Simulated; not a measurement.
## Run report: NiS$_{2}$, molecular dynamics

System: NiS$_{2}$.
Method: UKS BLYP-d4/def2-SVP.

The geometry comes from this level: PBE0-D4/def2-TZVP. Figures and captions count atoms from 1; the log counts them from 0 in places.

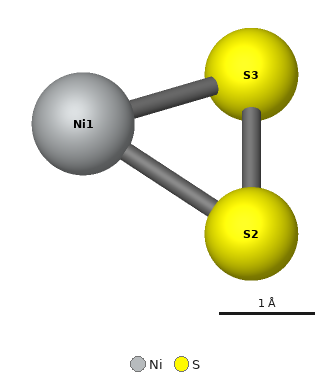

*The structure as given in the input (ball-and-stick view, seen at a tilt; atoms are numbered from 1 in the order of the input). Sticks mark near contacts.*

Bond lengths as drawn: Ni–S 2.12 Å and S–S 2.03 Å.

Key numbers:

- outcome: finished
- mean temperature over the second half: 675 K
- trajectory: 15 steps, 7.5 fs
- ensemble: nvt_nose_hoover
- temperature in the input: 500 K
- time step: 0.5 fs
- potential energy (last step): −62704.2212 eV
- mean-field energy (last step): −62703.9882 eV
- dispersion energy (last step): −0.2330 eV
- ⟨S²⟩ (last step): 0.982
- SCF solution under orbital rotations (last step): stable
- largest force (length of the vector) (last step): 1.472 eV/Å
- dipole moment (last step): 3.88 D
- hardware: 4 threads of Arm Neoverse V1, 23 GiB of memory available, shared host
- wall time: 63 s (CPU time 4 min)
- peak memory: 0.26 GiB

Remarks:

⟨S²⟩ is 0.98 against 0.00 for a pure state: the solution is spin-contaminated. So short a trajectory is not equilibrated. The temperature stays far from the 500 K of the thermostat over the second half: the run isn't equilibrated.

Input file:
```yaml
crystal:
  periodic: [false, false, false]
  atoms:
    - {symbol: Ni, position_ang: [-0.385391, 0.151667, -1.168298]}
    - {symbol: S, position_ang: [-0.765992, -0.237765, 0.879335]}
    - {symbol: S, position_ang: [1.151383, 0.086108, 0.288963]}
basis:
  gaussian: {orbitals: def2-SVP}
magnetization: {spin_polarized: true, initial_magnetization: 0}
hamiltonian: {xc: {name: BLYP}, dispersion: d4}
md: {timestep: 0.5 fs, n_steps: 15, ensemble: nvt_nose_hoover, temperature: 500, initial_velocities: maxwell_boltzmann, seed: 267}
scf: {omitted_lower_state_checks: [starts]}
```

Launch command:
```bash
dft run in.yaml --threads 4 --pin off --events-out ev --progress --plain --max-ram 3916MiB
```

Log:
```
Functional definition: BLYP
  name "BLYP"
  cite "Becke, Phys. Rev. A 38, 3098 (1988) doi:10.1103/PhysRevA.38.3098"
  cite "Lee, Yang & Parr, Phys. Rev. B 37, 785 (1988) doi:10.1103/PhysRevB.37.785"
  parameter beta = 0.0042
  parameter a = 0.04918
  parameter b = 0.132
  parameter c = 0.2533
  parameter d = 0.349
  exchange = b88_x(beta = beta)
  correlation = lyp_c(a = a, b = b, c = c, d = d)
these checks for a lower state are left out or cut short: starts
802 factors; their error is unknown
mean field evaluation 1: about -62684.3914 eV, gradient 7.3e1 eV
mean field evaluation 2: about -62048.6314 eV, gradient 2.0e2 eV
mean field evaluation 4: about -62650.3613 eV, gradient 9.3e1 eV
mean field evaluation 8: about -62703.1591 eV, gradient 1.7e-1 eV
mean field evaluation 16: about -62703.9106 eV, gradient 3.0e0 eV
mean field evaluation 32: about -62703.9525 eV, gradient 1.2e-7 eV
mean field -62703.95251366 eV, -2304.3277526113 hartree, gradient 1.2e-9 eV, S^2 0.985004; 0 other end points of the search recorded, 0 dependent functions left out
the calculation of the forces begins
reference -62703.95279023 eV, -2304.3277627752 hartree; 30, 30 occupied and 37, 37 virtual orbitals, 802 factors
md step     0: t =     0.00 fs  T =   500.0 K  F+E_penalty+E_count = -62704.18588219 eV  E_kin = 0.064630 eV  conserved = -62704.12125219 eV  (186 SCF iters)
these checks for a lower state are left out or cut short: starts, cluster_reference, orbital_swaps, neighbouring_geometries, increment
802 factors; their error is unknown
mean field -62703.95225774 eV, -2304.3277432066 hartree, gradient 1.6e-9 eV, S^2 0.984602; 0 other end points of the search recorded, 0 dependent functions left out
[... from here on the field's lines of each further geometry are left out, up to the last ...]
md step     1: t =     0.50 fs  T =   497.9 K  F+E_penalty+E_count = -62704.18561323 eV  E_kin = 0.064361 eV  conserved = -62704.12125272 eV  (112 SCF iters)
md step     2: t =     1.00 fs  T =   499.8 K  F+E_penalty+E_count = -62704.18585842 eV  E_kin = 0.064605 eV  conserved = -62704.12125368 eV  (109 SCF iters)
md step     3: t =     1.50 fs  T =   505.5 K  F+E_penalty+E_count = -62704.18660188 eV  E_kin = 0.065347 eV  conserved = -62704.12125506 eV  (113 SCF iters)
md step     4: t =     2.00 fs  T =   515.0 K  F+E_penalty+E_count = -62704.18782101 eV  E_kin = 0.066564 eV  conserved = -62704.12125683 eV  (113 SCF iters)
md step     5: t =     2.50 fs  T =   527.8 K  F+E_penalty+E_count = -62704.18948682 eV  E_kin = 0.068228 eV  conserved = -62704.12125897 eV  (112 SCF iters)
md step     6: t =     3.00 fs  T =   543.9 K  F+E_penalty+E_count = -62704.19156437 eV  E_kin = 0.070302 eV  conserved = -62704.12126144 eV  (115 SCF iters)
md step     7: t =     3.50 fs  T =   562.8 K  F+E_penalty+E_count = -62704.19401336 eV  E_kin = 0.072748 eV  conserved = -62704.12126419 eV  (112 SCF iters)
md step     8: t =     4.00 fs  T =   584.2 K  F+E_penalty+E_count = -62704.19678878 eV  E_kin = 0.075519 eV  conserved = -62704.12126719 eV  (113 SCF iters)
md step     9: t =     4.50 fs  T =   607.8 K  F+E_penalty+E_count = -62704.19984168 eV  E_kin = 0.078567 eV  conserved = -62704.12127038 eV  (119 SCF iters)
md step    10: t =     5.00 fs  T =   633.1 K  F+E_penalty+E_count = -62704.20311998 eV  E_kin = 0.081839 eV  conserved = -62704.12127370 eV  (120 SCF iters)
md step    11: t =     5.50 fs  T =   659.8 K  F+E_penalty+E_count = -62704.20656929 eV  E_kin = 0.085281 eV  conserved = -62704.12127710 eV  (121 SCF iters)
md step    12: t =     6.00 fs  T =   687.3 K  F+E_penalty+E_count = -62704.21013385 eV  E_kin = 0.088837 eV  conserved = -62704.12128052 eV  (121 SCF iters)
md step    13: t =     6.50 fs  T =   715.2 K  F+E_penalty+E_count = -62704.21375710 eV  E_kin = 0.092449 eV  conserved = -62704.12128365 eV  (130 SCF iters)
md step    14: t =     7.00 fs  T =   743.2 K  F+E_penalty+E_count = -62704.21738363 eV  E_kin = 0.096063 eV  conserved = -62704.12128696 eV  (134 SCF iters)
the calculation of the forces begins
reference -62703.98821827 eV, -2304.3290647316 hartree; 30, 30 occupied and 37, 37 virtual orbitals, 802 factors
these checks for a lower state are left out or cut short: starts
802 factors; their error is unknown
mean field -62703.98794216 eV, -2304.3290545847 hartree, gradient 4.7e-10 eV, S^2 0.981850; 0 other end points of the search recorded, 0 dependent functions left out
the calculation of the forces begins
reference -62703.98821827 eV, -2304.3290647316 hartree; 30, 30 occupied and 37, 37 virtual orbitals, 802 factors
md step    15: t =     7.50 fs  T =   770.7 K  F+E_penalty+E_count = -62704.22095840 eV  E_kin = 0.099622 eV  conserved = -62704.12129013 eV  (31 SCF iters)
```

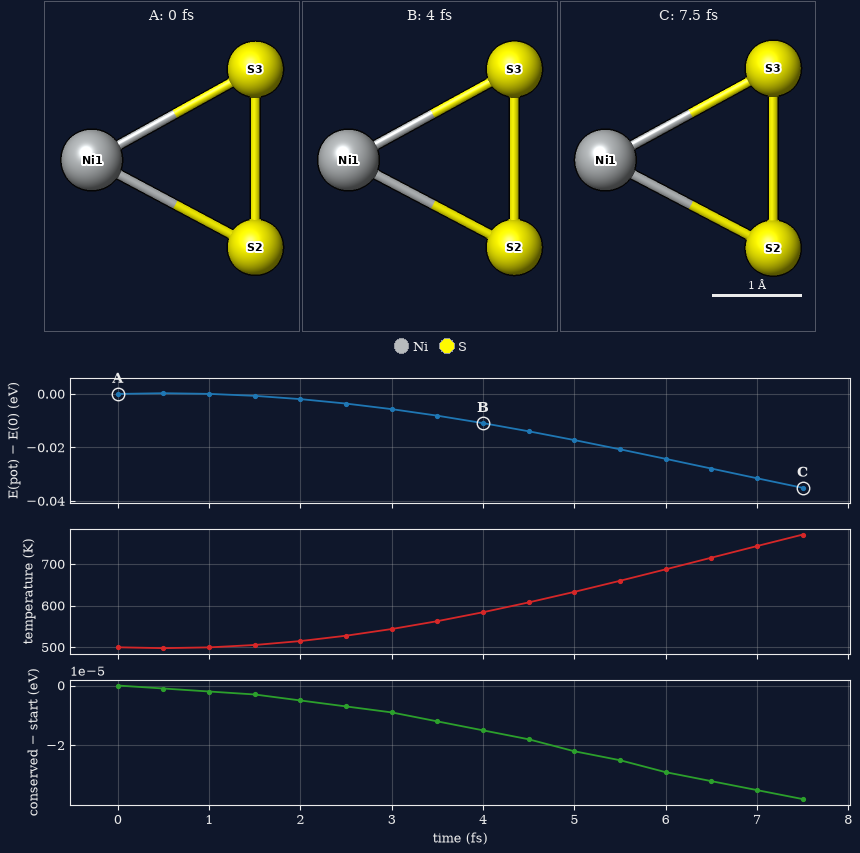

*Frames of the molecular dynamics (ball-and-stick, seen on its broad side) above the curves, on which the letters mark them.*

The trajectory kept here has 16 frames over 7.5 fs. The temperature starts at 500 K, ranges from 498 to 771 K and averages 675 K over the second half. The potential energy ends 0.035 eV below its first value. The conserved quantity stays within 3.8e-05 eV. After an unweighted best fit of the last frame on the first, the root-mean-square displacement is 0.02 Å.

```
Total energy: -62704.22123451 eV, -2304.3376279206 hartree
Atom 0 at    -0.393540     0.154699    -1.191965 Å, force     0.133524    -0.050439     0.392263 eV/Å
Atom 1 at    -0.768183    -0.242074     0.903395 Å, force    -1.439662    -0.207169     0.229475 eV/Å
Atom 2 at     1.168494     0.084866     0.308231 Å, force     1.306138     0.257608    -0.621738 eV/Å
Dipole moment:    -0.251262     0.097800    -0.761990 e Å
Checks for a lower state left out: starts
```

Trajectory as extended XYZ (Å, eV, eV/Å), 16 frames, from step=0 to step=15:
```
3
Properties=species:S:1:pos:R:3:forces:R:3 step=0 time_fs=0.0 energy=-62704.18588 temperature=500.0
Ni   -0.3854    0.1517   -1.1683   -0.1329   0.0524  -0.4036
S    -0.7660   -0.2378    0.8793   -1.9060  -0.3594   0.8093
S     1.1514    0.0861    0.2890    2.0389   0.3070  -0.4057
3
Properties=species:S:1:pos:R:3:forces:R:3 step=1 time_fs=0.5 energy=-62704.18561 temperature=497.9
Ni   -0.3859    0.1519   -1.1698   -0.1175   0.0465  -0.3580
S    -0.7652   -0.2379    0.8806   -1.9106  -0.3560   0.7858
S     1.1515    0.0859    0.2905    2.0282   0.3095  -0.4279
3
Properties=species:S:1:pos:R:3:forces:R:3 step=2 time_fs=1.0 energy=-62704.18586 temperature=499.8
Ni   -0.3865    0.1521   -1.1714   -0.1015   0.0404  -0.3106
S    -0.7645   -0.2380    0.8819   -1.9097  -0.3515   0.7597
S     1.1518    0.0856    0.2920    2.0113   0.3111  -0.4490
3
Properties=species:S:1:pos:R:3:forces:R:3 step=3 time_fs=1.5 energy=-62704.18660 temperature=505.5
Ni   -0.3870    0.1523   -1.1730   -0.0851   0.0341  -0.2617
S    -0.7640   -0.2382    0.8833   -1.9032  -0.3459   0.7309
S     1.1523    0.0854    0.2935    1.9883   0.3118  -0.4692
3
Properties=species:S:1:pos:R:3:forces:R:3 step=4 time_fs=2.0 energy=-62704.18782 temperature=515.0
Ni   -0.3875    0.1525   -1.1745   -0.0682   0.0276  -0.2114
S    -0.7636   -0.2384    0.8847   -1.8912  -0.3392   0.6996
S     1.1529    0.0853    0.2950    1.9593   0.3116  -0.4883
3
Properties=species:S:1:pos:R:3:forces:R:3 step=5 time_fs=2.5 energy=-62704.18949 temperature=527.8
Ni   -0.3881    0.1527   -1.1761   -0.0508   0.0210  -0.1598
S    -0.7633   -0.2386    0.8862   -1.8736  -0.3315   0.6660
S     1.1536    0.0851    0.2964    1.9245   0.3105  -0.5062
3
Properties=species:S:1:pos:R:3:forces:R:3 step=6 time_fs=3.0 energy=-62704.19156 temperature=543.9
Ni   -0.3886    0.1529   -1.1777   -0.0332   0.0141  -0.1071
S    -0.7632   -0.2389    0.8878   -1.8507  -0.3227   0.6300
S     1.1545    0.0850    0.2978    1.8839   0.3086  -0.5230
3
Properties=species:S:1:pos:R:3:forces:R:3 step=7 time_fs=3.5 energy=-62704.19401 temperature=562.8
Ni   -0.3892    0.1531   -1.1793   -0.0152   0.0072  -0.0534
S    -0.7632   -0.2391    0.8894   -1.8226  -0.3131   0.5920
S     1.1556    0.0849    0.2991    1.8378   0.3058  -0.5386
3
Properties=species:S:1:pos:R:3:forces:R:3 step=8 time_fs=4.0 energy=-62704.19679 temperature=584.2
Ni   -0.3897    0.1533   -1.1809    0.0030   0.0002   0.0011
S    -0.7634   -0.2394    0.8910   -1.7895  -0.3024   0.5519
S     1.1568    0.0848    0.3004    1.7865   0.3023  -0.5530
3
Properties=species:S:1:pos:R:3:forces:R:3 step=9 time_fs=4.5 energy=-62704.19984 temperature=607.8
Ni   -0.3903    0.1535   -1.1825    0.0215  -0.0070   0.0562
S    -0.7637   -0.2397    0.8927   -1.7517  -0.2909   0.5100
S     1.1581    0.0848    0.3016    1.7302   0.2979  -0.5662
3
Properties=species:S:1:pos:R:3:forces:R:3 step=10 time_fs=5.0 energy=-62704.20312 temperature=633.1
Ni   -0.3908    0.1537   -1.1841    0.0400  -0.0141   0.1118
S    -0.7642   -0.2401    0.8944   -1.7092  -0.2786   0.4664
S     1.1595    0.0847    0.3028    1.6692   0.2928  -0.5782
3
Properties=species:S:1:pos:R:3:forces:R:3 step=11 time_fs=5.5 energy=-62704.20657 temperature=659.8
Ni   -0.3914    0.1539   -1.1857    0.0587  -0.0214   0.1678
S    -0.7647   -0.2404    0.8961   -1.6626  -0.2656   0.4214
S     1.1611    0.0847    0.3040    1.6039   0.2870  -0.5891
3
Properties=species:S:1:pos:R:3:forces:R:3 step=12 time_fs=6.0 energy=-62704.21013 temperature=687.3
Ni   -0.3919    0.1541   -1.1873    0.0774  -0.0286   0.2239
S    -0.7654   -0.2408    0.8979   -1.6120  -0.2518   0.3750
S     1.1628    0.0847    0.3051    1.5345   0.2805  -0.5989
3
Properties=species:S:1:pos:R:3:forces:R:3 step=13 time_fs=6.5 energy=-62704.21376 temperature=715.2
Ni   -0.3925    0.1543   -1.1889    0.0962  -0.0359   0.2801
S    -0.7662   -0.2412    0.8997   -1.5577  -0.2375   0.3274
S     1.1646    0.0847    0.3062    1.4615   0.2734  -0.6075
3
Properties=species:S:1:pos:R:3:forces:R:3 step=14 time_fs=7.0 energy=-62704.21738 temperature=743.2
Ni   -0.3930    0.1545   -1.1904    0.1149  -0.0432   0.3363
S    -0.7671   -0.2416    0.9015   -1.5002  -0.2226   0.2788
S     1.1665    0.0848    0.3072    1.3853   0.2658  -0.6151
3
Properties=species:S:1:pos:R:3:forces:R:3 step=15 time_fs=7.5 energy=-62704.22096 temperature=770.7
Ni   -0.3935    0.1547   -1.1920    0.1335  -0.0504   0.3923
S    -0.7682   -0.2421    0.9034   -1.4397  -0.2072   0.2295
S     1.1685    0.0849    0.3082    1.3061   0.2576  -0.6217
```
